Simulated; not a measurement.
# The crystal structure of FeO

Wuestite (FeO) in the cubic space group Fm3̄m, a = 4.183 Å. This is the relaxed structure, by LDA.

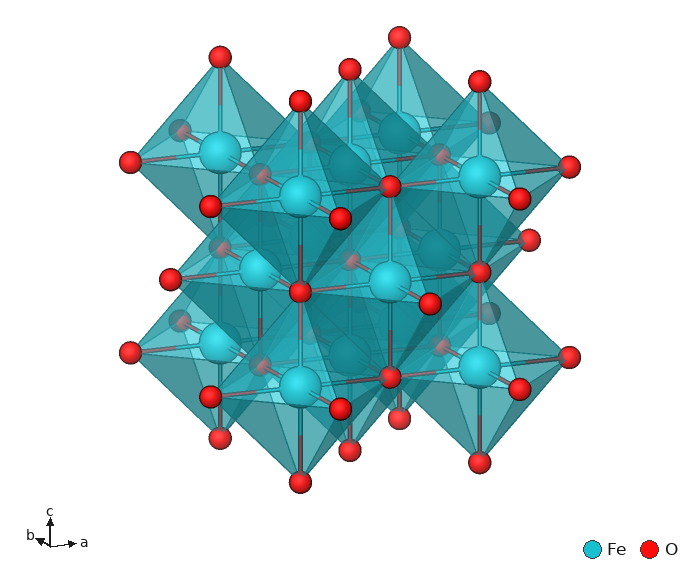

The Fe atoms sit inside the shaded polyhedra. The frame is the conventional cell. Atoms beyond the cell are drawn where they complete the neighbours of those inside.

Each Fe has six O neighbours, 2.09 Å away, at the corners of a regular octahedron. The FeO₆ octahedra share edges and corners with one another. Each O is bound to six Fe. The bonds link all atoms into one three-dimensional net.

The conventional cell holds 4 formula units in 73.2 Å³, which makes a density of 6.52 g/cm³. The relaxed cell's volume is 9.6 % smaller than the measured one.

Run time: 4.6 s on 4 threads of Arm Neoverse V2, shared host (cell relaxation, LDA, spin-polarised, FeO, 2 atoms, k-mesh 11×11×11, cutoff 420 eV).
